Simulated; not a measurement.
# LiGa2: which structure is lowest, part 3 of 4

Aim: relax 2 candidate structures of LiGa2 by the same steps and rank them by energy.

DFT PBE, scalar-relativistic, plane waves, PAW. The steps go on from the part before.

## (6) Probe: one point at the start (candidate B)

File input.yaml:

```yaml
crystal:
  lattice:
    - [-1.802274638, 1.802274638, 4.4212049715]
    - [1.802274638, -1.802274638, 4.4212049715]
    - [1.802274638, 1.802274638, -4.4212049715]
  atoms:
    - { symbol: Li, position: [0.0, 0.0, 0.0] }
    - { symbol: Ga, position: [0.665, 0.665, 0.0] }
    - { symbol: Ga, position: [0.335, 0.335, 0.0] }
basis:
  ecutwfc: 420
kpoints:
  mp_grid: { grid: [8, 8, 8] }
hamiltonian:
  xc: pbe
scf:
  occupations: { method: gaussian, width: 0.1 }
  lower_state_search: "off"
output:
  forces: true
  stress: true
  eigenvalues: true
```

On the command line:

```console
dft run input.yaml --threads 1 --pin off --max-ram 2560MiB --backend cpu --events-out ev --progress --plain --runs-dir out
```

What it wrote, cut to the lines that bear on the results:

```text
Warning: RAYON_NUM_THREADS=1 ignored (pool sized by the plan → 1); use --threads N
[...]
Pseudopotentials: kind: paw
Pseudopotential: Li, paw, valence charge 3, recommended cutoff 420 eV (normal), Li.paw
Pseudopotential: Ga, paw, valence charge 13, recommended cutoff 420 eV (normal), Ga.paw
Functional definition: PBE
[...]
Crystal: 3 atoms, lattice volume = 57.444 Å³
[...]
  atom   3  Ga     0.00000000     0.00000000    -0.20195665
[...]
--- Stress (GPa, compression-positive) ---
       -4.114242       0.000000       0.000000
        0.000000      -4.114242      -0.000000
        0.000000      -0.000000      -2.676594
  P = ⅓ Tr σ = -3.6350 GPa (-36.350 kbar)
--- Band table (eV; the first three rows and the last of 59) ---
  k-point 0: bands = ["-39.8090", "-8.1883", "-8.1665", "-8.1097", "-8.0966", "-8.0966", "-8.0843", "-8.0611", "-8.0539", "-8.0539", "-7.9995", "-2.6809", "4.6047", "5.6237", "9.3496", "9.3496", "9.8131", "10.9393", "10.9393"]
[...]
```

Wall time 3.3 s (1 thread of Intel Xeon Platinum 8259CL at 2.50GHz (Skylake/Cascade Lake), shared host); peak memory 0.4 GiB.

Read-out: pressure -3.6 GPa, largest force 0.20 eV/Å, gap on this mesh none (metal). The gap decides the next run's mesh: 18×18×18 points.

## (7) The relaxation (candidate B)

Edit input.yaml of step 6 so:

```diff
@@ -12,3 +12,3 @@
 kpoints:
-  mp_grid: { grid: [8, 8, 8] }
+  mp_grid: { grid: [18, 18, 18] }
 hamiltonian:
@@ -17,3 +17,2 @@
   occupations: { method: gaussian, width: 0.1 }
-  lower_state_search: "off"
 output:
@@ -22 +21,6 @@
   eigenvalues: true
+relax:
+  adjacent_minimum: "off"
+  f_tol: 0.01
+  max_steps: 80
+  cell: { stress_tol: 0.05 }
```

On the command line:

```console
dft run input.yaml --threads 1 --pin off --max-ram 2560MiB --backend cpu --events-out ev --progress --plain --runs-dir out
```

What it wrote:

```text
Warning: RAYON_NUM_THREADS=1 ignored (pool sized by the plan → 1); use --threads N
basis.fft_grid_basis auto: the FFT boxes are laid along the combinations [[1, 0, 1], [0, 1, 1], [0, 0, 1]] of the cell's own vectors, 3.605, 3.605 and 5.103 Å long. The dense box has 25×25×36 points. Along the cell's own vectors, as sized, it would have 36×36×36, 2.07 times as many. Of the 16 symmetry operations that the crystal satisfies within crystal.symmetry.tolerance (time reversal apart; of a slab, those that keep its plane) the dense box along the cell's own vectors carries 16, and the one as laid loses 12 of those. basis.fft_grid_basis: typed keeps the cell's own vectors: state it where this run's energies or levels are differenced outside the engine with another run's, or held beside a run that keeps those vectors.
[... 9 set-up lines as earlier in the session ...]
Crystal: 3 atoms, lattice volume = 57.444 Å³
Basis set: ecut = 420 eV, 1083 PW (Γ), FFT grids on a1+a3, a2+a3, a3, exchange–correlation on 50×50×72 points (8 copies of the dense FFT grid, shifted against one another)
Bands: 19, of which v1, the nominal top of the filled ones, is band 15 counted from 1 (14 counted from 0)
Symmetry: 16 space group operations
Space group: I4/mmm (ITA 139), of the structure as read, at distance tolerance 3.9e-5 Å
k-points: 480 of 5832
[... 8 set-up lines as earlier in the session ...]
SCF iter   1: F=—  HF=-7771.151256 eV  |F-HF|=—  |Δ(HF+E_count)|=         —  Δρ=1.54e-3  dr2=1.70e-3  ethr=1.77e-3  ⟨swp⟩=5.3  Hψ=40495  notcnv=0
preconditioner: auto → Kerker (q_TF=auto, 2.435 Å⁻¹)  [metal: Δε(μ)=0.001 eV  Ē_g=15.502 eV  σ=0.100 eV  W_gap=0.00  n_scr=10 (ndim 8)  ℏωp=25.5 eV  f_vac=0.000  D(μ)=1.29/eV (n_scr^D=10)]
SCF iter   2: F=—  HF=-7771.150449 eV  |F-HF|=—  |Δ(HF+E_count)|=   8.07e-4  Δρ=8.18e-4  dr2=8.93e-4  ethr=5.87e-6  ⟨swp⟩=1.4  Hψ=14120  notcnv=0
SCF iter   3: F=—  HF=-7771.150387 eV  |F-HF|=—  |Δ(HF+E_count)|=   6.18e-5  Δρ=5.93e-4  dr2=1.71e-4  ethr=3.08e-6  ⟨swp⟩=2.0  Hψ=15407  notcnv=0
SCF iter   4: F=—  HF=-7771.150217 eV  |F-HF|=—  |Δ(HF+E_count)|=   1.70e-4  Δρ=1.51e-4  dr2=2.80e-5  ethr=5.88e-7  ⟨swp⟩=2.0  Hψ=14056  notcnv=0
SCF iter   5: F=—  HF=-7771.150218 eV  |F-HF|=—  |Δ(HF+E_count)|=   5.55e-7  Δρ=1.12e-4  dr2=3.13e-6  ethr=9.64e-8  ⟨swp⟩=2.0  Hψ=15350  notcnv=0
SCF iter   6: F=-7771.150216 eV  HF=-7771.150216 eV  |F-HF|=1.84e-8  |Δ(HF+E_count)|=   1.76e-6  Δρ=1.26e-5  dr2=8.44e-8  ethr=3.45e-10  ⟨swp⟩=4.2  Hψ=43103  notcnv=0
SCF 1 converged in 6 iterations: F = -7771.150216 eV  dr2 = 8.44e-8
relax step   1: F+E_penalty+E_count = -7771.15021612 eV  Δ(F+E_penalty+E_count) = +0.000e0 eV  max|allowed force component| = 2.470e-1 eV/Å  Δτ_max = 0.0000 Å  P = -3.553 GPa  Ω = 57.444 Å³  (6 SCF iters, dr2 threshold 1.00e-7 eV, accepted)
Crystal: 3 atoms, lattice volume = 51.184 Å³
Basis set: ecut = 420 eV, 1015 PW (Γ), FFT grids on a1+a3, a2+a3, a3, exchange–correlation on 50×50×72 points (8 copies of the dense FFT grid, shifted against one another)
[... 2 set-up lines as earlier in the session ...]
iter 1 solved again at ethr=2.89e-5 eV; its pass at ethr=3.10e-3 eV (dr2=8.38e-3 eV) is discarded
SCF iter   1: F=—  HF=-7771.239765 eV  |F-HF|=—  |Δ(HF+E_count)|=         —  Δρ=5.48e-3  dr2=8.57e-3  ethr=2.89e-5  ⟨swp⟩=1.2  Hψ=52561  notcnv=0
preconditioner: auto → Kerker (q_TF=auto, 2.482 Å⁻¹)  [metal: Δε(μ)=0.006 eV  Ē_g=15.874 eV  σ=0.100 eV  W_gap=0.03  n_scr=10 (ndim 8)  ℏωp=27.0 eV  f_vac=0.000  D(μ)=1.39/eV (n_scr^D=10)]
SCF iter   2: F=—  HF=-7771.237529 eV  |F-HF|=—  |Δ(HF+E_count)|=   2.24e-3  Δρ=3.15e-3  dr2=2.97e-3  ethr=2.89e-5  ⟨swp⟩=2.0  Hψ=15565  notcnv=0
SCF iter   3: F=—  HF=-7771.236933 eV  |F-HF|=—  |Δ(HF+E_count)|=   5.96e-4  Δρ=1.00e-3  dr2=6.59e-4  ethr=1.02e-5  ⟨swp⟩=2.0  Hψ=14699  notcnv=0
SCF iter   4: F=—  HF=-7771.236591 eV  |F-HF|=—  |Δ(HF+E_count)|=   3.42e-4  Δρ=3.80e-4  dr2=4.40e-5  ethr=2.27e-6  ⟨swp⟩=2.0  Hψ=15599  notcnv=0
SCF iter   5: F=—  HF=-7771.236588 eV  |F-HF|=—  |Δ(HF+E_count)|=   2.91e-6  Δρ=7.53e-5  dr2=3.85e-6  ethr=1.52e-7  ⟨swp⟩=2.0  Hψ=15017  notcnv=0
SCF iter   6: F=-7771.236587 eV  HF=-7771.236587 eV  |F-HF|=7.52e-9  |Δ(HF+E_count)|=   6.12e-7  Δρ=2.19e-5  dr2=2.64e-7  ethr=1.03e-9  ⟨swp⟩=3.4  Hψ=36643  notcnv=0
the search or the solves at the SCF's close seem to have found levels that the self-consistency loop had missed (the run counts 1). By its estimate they hold under 1e-12 electrons; where the run keeps them, the occupations were computed again with them
SCF 2 converged in 6 iterations: F = -7771.236587 eV  dr2 = 2.64e-7
relax step   2: F+E_penalty+E_count = -7771.23658699 eV  Δ(F+E_penalty+E_count) = -8.637e-2 eV  max|allowed force component| = 1.575e-2 eV/Å  Δτ_max = 0.0498 Å  P = +0.328 GPa  Ω = 51.184 Å³  energy of the carried Pulay correction = +1.163e-3 eV  (6 SCF iters, dr2 threshold 3.00e-7 eV, accepted)
Crystal: 3 atoms, lattice volume = 51.658 Å³
iter 1 solved again at ethr=4.33e-7 eV; its pass at ethr=3.10e-3 eV (dr2=1.26e-4 eV) is discarded
SCF iter   1: F=—  HF=-7771.237781 eV  |F-HF|=—  |Δ(HF+E_count)|=         —  Δρ=3.99e-4  dr2=1.28e-4  ethr=4.33e-7  ⟨swp⟩=2.1  Hψ=50804  notcnv=0
preconditioner: auto → Kerker (q_TF=auto, 2.478 Å⁻¹)  [metal: Δε(μ)=0.007 eV  Ē_g=15.932 eV  σ=0.100 eV  W_gap=0.04  n_scr=10 (ndim 8)  ℏωp=26.8 eV  f_vac=0.000  D(μ)=1.40/eV (n_scr^D=10)]
SCF iter   2: F=—  HF=-7771.237760 eV  |F-HF|=—  |Δ(HF+E_count)|=   2.10e-5  Δρ=2.41e-4  dr2=5.13e-5  ethr=4.33e-7  ⟨swp⟩=1.0  Hψ=9252  notcnv=0
SCF iter   3: F=—  HF=-7771.237749 eV  |F-HF|=—  |Δ(HF+E_count)|=   1.11e-5  Δρ=1.10e-4  dr2=7.61e-6  ethr=1.77e-7  ⟨swp⟩=2.0  Hψ=15518  notcnv=0
SCF iter   4: F=—  HF=-7771.237742 eV  |F-HF|=—  |Δ(HF+E_count)|=   6.17e-6  Δρ=3.34e-5  dr2=6.20e-7  ethr=2.62e-8  ⟨swp⟩=2.0  Hψ=15593  notcnv=0
SCF iter   5: F=-7771.237742 eV  HF=-7771.237742 eV  |F-HF|=8.18e-8  |Δ(HF+E_count)|=   6.62e-8  Δρ=1.19e-5  dr2=5.56e-8  ethr=1.03e-9  ⟨swp⟩=5.1  Hψ=41890  notcnv=0
SCF 3 converged in 5 iterations: F = -7771.237742 eV  dr2 = 5.56e-8
relax step   3: F+E_penalty+E_count = -7771.23774223 eV  Δ(F+E_penalty+E_count) = -1.155e-3 eV  max|allowed force component| = 1.203e-2 eV/Å  Δτ_max = 0.0016 Å  P = -0.121 GPa  Ω = 51.658 Å³  energy of the carried Pulay correction = +1.070e-3 eV  (5 SCF iters, dr2 threshold 3.00e-7 eV, accepted)
[... 11 lines left out ...]
relax step   4: F+E_penalty+E_count = -7771.24121705 eV  Δ(F+E_penalty+E_count) = -3.475e-3 eV  max|allowed force component| = 2.209e-2 eV/Å  Δτ_max = 0.0052 Å  P = -0.585 GPa  Ω = 52.060 Å³  energy of the carried Pulay correction = +9.921e-4 eV  (6 SCF iters, dr2 threshold 3.00e-7 eV, accepted)
[... 12 lines left out ...]
relax step   5: F+E_penalty+E_count = -7771.24942542 eV  Δ(F+E_penalty+E_count) = -8.208e-3 eV  max|allowed force component| = 2.846e-2 eV/Å  Δτ_max = 0.0043 Å  P = -0.842 GPa  Ω = 52.150 Å³  energy of the carried Pulay correction = +9.748e-4 eV  (7 SCF iters, dr2 threshold 3.00e-7 eV, accepted)
[... 12 lines left out ...]
relax step   6: F+E_penalty+E_count = -7771.26634594 eV  Δ(F+E_penalty+E_count) = -1.692e-2 eV  max|allowed force component| = 6.183e-2 eV/Å  Δτ_max = 0.0059 Å  P = -0.176 GPa  Ω = 51.178 Å³  energy of the carried Pulay correction = +1.164e-3 eV  (7 SCF iters, dr2 threshold 3.00e-7 eV, accepted)
[... 11 lines left out ...]
relax step   7: F+E_penalty+E_count = -7771.26645268 eV  Δ(F+E_penalty+E_count) = -1.067e-4 eV  max|allowed force component| = 4.726e-2 eV/Å  Δτ_max = 0.0112 Å  P = +0.153 GPa  Ω = 50.660 Å³  energy of the carried Pulay correction = +1.266e-3 eV  (6 SCF iters, dr2 threshold 3.00e-7 eV, accepted)
[... 9 lines left out ...]
relax step   8: F+E_penalty+E_count = -7771.26899575 eV  Δ(F+E_penalty+E_count) = -2.543e-3 eV  max|allowed force component| = 1.217e-2 eV/Å  Δτ_max = 0.0065 Å  P = +0.034 GPa  Ω = 50.849 Å³  energy of the carried Pulay correction = +1.229e-3 eV  (5 SCF iters, dr2 threshold 3.00e-7 eV, accepted)
[... 9 lines left out ...]
relax step   9: F+E_penalty+E_count = -7771.26900934 eV  Δ(F+E_penalty+E_count) = -1.358e-5 eV  max|allowed force component| = 1.190e-3 eV/Å  Δτ_max = 0.0017 Å  P = +0.002 GPa  Ω = 50.879 Å³  energy of the carried Pulay correction = +1.223e-3 eV  (5 SCF iters, dr2 threshold 9.26e-9 eV, accepted)
Basis set: ecut = 420 eV, 997 PW (Γ), FFT grids on a1+a3, a2+a3, a3, exchange–correlation on 48×48×64 points (8 copies of the dense FFT grid, shifted against one another)
[... 1 set-up line as earlier in the session ...]
iter 1 solved again at ethr=5.37e-9 eV; its pass at ethr=3.10e-3 eV (dr2=1.56e-6 eV) is discarded
SCF iter   1: F=—  HF=-7771.267714 eV  |F-HF|=—  |Δ(HF+E_count)|=         —  Δρ=1.49e-4  dr2=3.67e-6  ethr=5.37e-9  ⟨swp⟩=3.4  Hψ=65332  notcnv=0
preconditioner: auto → Kerker (q_TF=auto, 2.484 Å⁻¹)  [metal: Δε(μ)=0.019 eV  Ē_g=16.032 eV  σ=0.100 eV  W_gap=0.11  n_scr=14 (ndim 8)  ℏωp=27.1 eV  f_vac=0.000  D(μ)=0.77/eV (n_scr^D=2)]
SCF iter   2: F=—  HF=-7771.267710 eV  |F-HF|=—  |Δ(HF+E_count)|=   4.54e-6  Δρ=1.51e-4  dr2=5.20e-6  ethr=5.37e-9  ⟨swp⟩=2.0  Hψ=15585  notcnv=0
SCF iter   3: F=—  HF=-7771.267710 eV  |F-HF|=—  |Δ(HF+E_count)|=   4.69e-7  Δρ=3.89e-5  dr2=3.53e-7  ethr=5.37e-9  ⟨swp⟩=2.0  Hψ=15582  notcnv=0
SCF iter   4: F=—  HF=-7771.267710 eV  |F-HF|=—  |Δ(HF+E_count)|=   4.99e-7  Δρ=6.49e-6  dr2=1.75e-8  ethr=1.22e-9  ⟨swp⟩=2.0  Hψ=15237  notcnv=0
SCF iter   5: F=—  HF=-7771.267710 eV  |F-HF|=—  |Δ(HF+E_count)|=   4.40e-8  Δρ=1.30e-6  dr2=7.60e-10  ethr=6.04e-11  ⟨swp⟩=2.0  Hψ=15588  notcnv=0
SCF iter   6: F=—  HF=-7771.267710 eV  |F-HF|=—  |Δ(HF+E_count)|=  5.91e-11  Δρ=2.25e-7  dr2=4.70e-11  ethr=2.62e-12  ⟨swp⟩=2.0  Hψ=15536  notcnv=0
SCF iter   7: F=-7771.267710 eV  HF=-7771.267710 eV  |F-HF|=9.09e-13  |Δ(HF+E_count)|=  1.27e-11  Δρ=6.41e-8  dr2=4.04e-12  ethr=1.00e-12  ⟨swp⟩=5.0  Hψ=37608  notcnv=0
SCF 10 converged in 7 iterations: F = -7771.267710 eV  dr2 = 4.04e-12
relax step  10: F+E_penalty+E_count = -7771.26770995 eV  Δ(F+E_penalty+E_count) = +1.299e-3 eV  max|allowed force component| = 1.167e-3 eV/Å  Δτ_max = 0.0000 Å  P = +0.003 GPa  Ω = 50.879 Å³  stress off target by 4.84e-3 GPa  SCF on the basis re-selected at this cell (its energy is not comparable with the rows above)  (7 SCF iters)
basis re-selected at this cell: Δ(F+E_penalty+E_count) = +1.299e-3 eV, ΔP = +0.000 GPa vs the last step (what re-selecting the basis moved, of the pressure what is left beyond the Pulay correction that the steps carried, after the strain that the cell walked since its last selection, with what the two solves' SCF thresholds leave and, on support functions, any second-order correction that the steps lacked; it is no measure of the basis error at this ecutwfc). The dense FFT grid was sized anew with the basis: this SCF ran on 24×24×32 points, the steps before it on 25×25×36, so part of this shift can come from that change (see relax.cell in the input reference). This SCF's stress stands 4.84e-3 GPa from its target on what of the cell is left free (relax.cell.stress_tol is 5.00e-2 GPa) and its largest allowed force component is 1.17e-3 eV/Å (relax.f_tol is 1.00e-2 eV/Å): within both
SCF converged after 7 iterations
Free energy (F): -7771.267710 eV
Harris-Foulkes:  -7771.267710 eV  (|F-HF|=9.09e-13)
Internal energy: -7771.263848 eV  (E = F + TS)
E sigma→0 (E₀):  -7771.265779 eV
Entropy (-TS):   -0.003862 eV (-1.287 meV/atom)
Fermi energy:    7.958209 eV
--- Per-component energies (eV) ---
  E_band       = -188.981441
  E_kinetic    = 252.280102
  E_local      = -4013.540597  (includes V_loc(G=0)·N_el)
  E_nonlocal   = 811.319780
  E_hartree    = 1858.368529
  E_xc         = -149.569552
  E_vxc        = -130.361562  (∫ρ·V_xc dr)
  E_paw        = -3992.920607  (= ΣΔE_a)
  E_vpaw       = -825.416132  (= ΣTr[D̂ρ^β])
  E_aug_tail   = -0.000144  (compensation charges beyond the density's cutoff)
  E_ewald      = -2537.201358
  E_smearing   = -0.003862  (= −TS)
  E_closure    = -0.000000  (closes the sum)
  Σ components = -7771.267710   (vs F -7771.267710, Δ=0.00e0)
--- Forces (eV/Å), atoms counted from 1 ---
  atom   1  Li     0.00000000     0.00000000     0.00000000
  atom   2  Ga     0.00000000    -0.00000000     0.00116727
  atom   3  Ga     0.00000000     0.00000000    -0.00116727
  max |Σ_I F_I| component: 1.39e-17 eV/Å
--- Stress (GPa, compression-positive) ---
        0.004842       0.000000       0.000000
        0.000000       0.004842      -0.000000
        0.000000      -0.000000      -0.002064
  P = ⅓ Tr σ = 0.0025 GPa (0.025 kbar)
--- Band table (eV; the first three rows and the last of 480) ---
  k-point 0: bands = ["-38.4135", "-7.0551", "-7.0507", "-6.9805", "-6.8935", "-6.8935", "-6.8895", "-6.8895", "-6.8681", "-6.8476", "-6.7621", "-2.1210", "7.3167", "7.5279", "10.2796", "10.2796", "10.5788", "12.2976", "12.2976"]
  k-point 1: bands = ["-38.4135", "-7.0584", "-7.0464", "-6.9842", "-6.9043", "-6.8971", "-6.8894", "-6.8874", "-6.8565", "-6.8454", "-6.7591", "-2.0533", "7.3484", "7.5171", "9.2555", "9.9730", "11.7787", "11.9142", "12.2275"]
  k-point 2: bands = ["-38.4133", "-7.0675", "-7.0339", "-6.9900", "-6.9250", "-6.9051", "-6.8889", "-6.8757", "-6.8442", "-6.8410", "-6.7507", "-1.8501", "7.3266", "7.4850", "8.4216", "9.2881", "11.1481", "12.0292", "13.2492"]
  k-point 479: bands = ["-38.4134", "-7.0695", "-7.0630", "-7.0431", "-6.9739", "-6.9739", "-6.8314", "-6.7948", "-6.7948", "-6.7762", "-6.7734", "-0.8101", "1.5358", "8.5677", "8.5677", "10.6643", "12.8364", "16.8682", "17.7762"]
--- Relaxed structure (9 steps of the walk, 9 accepted, 1 SCFs on fresh bases) ---
  F+E_penalty+E_count = -7771.26770995 eV   max|allowed force component| = 1.167e-3 eV/Å   (the final SCF, on the basis selected at the relaxed cell)
  cell:  # Å, volume = 50.8791 Å³
    - [-1.7917685777291408, 1.7917685777291408, 3.9620093542616095]
    - [1.7917685777291408, -1.7917685777291408, 3.9620093542616095]
    - [1.7917685777291408, 1.7917685777291408, -3.9620093542616095]
  atoms:
    - { symbol: Li, position: [-3.923644090602433e-19, -3.923644090602434e-19, -2.5045563045633833e-36] }
    - { symbol: Ga, position: [0.6714850512029393, 0.6714850512029393, 1.907355361678162e-34] }
    - { symbol: Ga, position: [0.3285149487970608, 0.3285149487970608, 1.119821270800108e-34] }
```

Run time: 4.4 min. Hardware: 1 thread of Intel Xeon Platinum 8259CL at 2.50GHz (Skylake/Cascade Lake), shared host; peak memory 0.76 GiB.

The steps of the relaxation:

```
step  energy from step 1 (eV/cell)  largest force component (eV/Å)  pressure (GPa)  volume (Å³)
   1                        0.0000                          0.2470           -3.55        57.44
   2                       -0.0864                          0.0157            0.33        51.18
   3                       -0.0875                          0.0120           -0.12        51.66
   4                       -0.0910                          0.0221           -0.59        52.06
   5                       -0.0992                          0.0285           -0.84        52.15
   6                       -0.1161                          0.0618           -0.18        51.18
   7                       -0.1162                          0.0473            0.15        50.66
   8                       -0.1188                          0.0122            0.03        50.85
   9                       -0.1188                          0.0012            0.00        50.88
  10                       -0.1175                          0.0012            0.00        50.88
```

Step 1 is the start. Step 10 repeats the geometry before it on a plane-wave basis chosen anew for that cell, so its energy need not be comparable with the rows above.

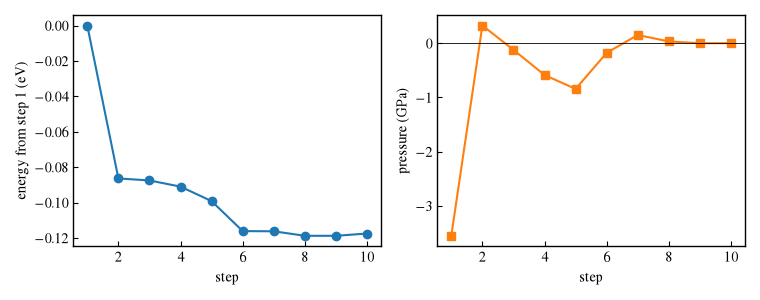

Energy and pressure along the relaxation.

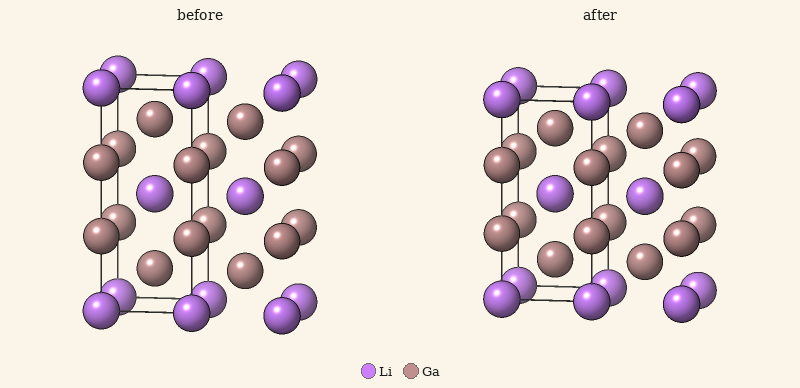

The structure before (left) and after (right) the relaxation, drawn at the same scale.

Lengths and angles in the start's conventional setting:

|  | before | after | change |
| --- | --- | --- | --- |
| a (Å) | 3.605 | 3.584 | -0.6 % |
| b (Å) | 3.605 | 3.584 | -0.6 % |
| c (Å) | 8.842 | 7.924 | -10.4 % |
| volume (Å³/atom) | 19.15 | 16.96 | -11.4 % |
| shortest distance (Å) | 2.918 | 2.603 | -10.8 % |
| space group (0.01 Å) | I4/mmm | I4/mmm | same |

Forces and stress were held to the start's 16 operations: a distortion of lower symmetry was not tested.

## (8) Relaxation repeated from the new cell (candidate B)

File input.yaml:

```yaml
crystal:
  lattice:
    - [-1.7917685777, 1.7917685777, 3.9620093543]
    - [1.7917685777, -1.7917685777, 3.9620093543]
    - [1.7917685777, 1.7917685777, -3.9620093543]
  atoms:
    - { symbol: Li, position: [0.0, 0.0, 0.0] }
    - { symbol: Ga, position: [0.6714850512, 0.6714850512, 0.0] }
    - { symbol: Ga, position: [0.3285149488, 0.3285149488, 0.0] }
basis:
  ecutwfc: 420
kpoints:
  mp_grid: { grid: [18, 18, 18] }
hamiltonian:
  xc: pbe
scf:
  occupations: { method: gaussian, width: 0.1 }
output:
  forces: true
  stress: true
  eigenvalues: true
relax:
  adjacent_minimum: "off"
  f_tol: 0.01
  max_steps: 80
  cell: { stress_tol: 0.05 }
```

On the command line:

```console
dft run input.yaml --threads 1 --pin off --max-ram 2560MiB --backend cpu --events-out ev --progress --plain --runs-dir out
```

What it wrote, cut to the lines that bear on the results:

```text
Warning: RAYON_NUM_THREADS=1 ignored (pool sized by the plan → 1); use --threads N
[...]
[... 4 set-up lines as earlier in the session ...]
[...]
Crystal: 3 atoms, lattice volume = 50.879 Å³
[...]
  F+E_penalty+E_count = -7771.26770995 eV   max|allowed force component| = 1.167e-3 eV/Å   (the final SCF, on the basis selected at the relaxed cell)
  cell:  # Å, volume = 50.8791 Å³
    - [-1.7917685777, 1.7917685777, 3.9620093543]
    - [1.7917685777, -1.7917685777, 3.9620093543]
    - [1.7917685777, 1.7917685777, -3.9620093543]
  atoms:
    - { symbol: Li, position: [0.0, 0.0, 0.0] }
    - { symbol: Ga, position: [0.6714850512, 0.6714850512, 0.0] }
    - { symbol: Ga, position: [0.3285149488, 0.3285149488, 0.0] }
```

Run time: 53 s. Hardware: 1 thread of Intel Xeon Platinum 8259CL at 2.50GHz (Skylake/Cascade Lake), shared host; peak memory 0.73 GiB.

Relaxation path:

| step | energy from step 1 (eV/cell) | largest force component (eV/Å) | pressure (GPa) | volume (Å³) |
| --- | --- | --- | --- | --- |
| 1 | 0.0000 | 0.0012 | 0.00 | 50.88 |
| 2 | 0.0000 | 0.0012 | 0.00 | 50.88 |

Step 1 is the start. Step 2 repeats the geometry before it on a plane-wave basis chosen anew for that cell, so its energy need not be comparable with the rows above.

Lengths and angles in the start's conventional setting:

|  | before | after | change |
| --- | --- | --- | --- |
| a (Å) | 3.584 | 3.584 | 0.0 % |
| b (Å) | 3.584 | 3.584 | 0.0 % |
| c (Å) | 7.924 | 7.924 | 0.0 % |
| volume (Å³/atom) | 16.96 | 16.96 | 0.0 % |
| shortest distance (Å) | 2.603 | 2.603 | 0.0 % |
| space group (0.01 Å) | I4/mmm | I4/mmm | same |

Forces and stress were held to the start's 16 operations: a distortion of lower symmetry was not tested.

(Part 3 of 4 ends here.)
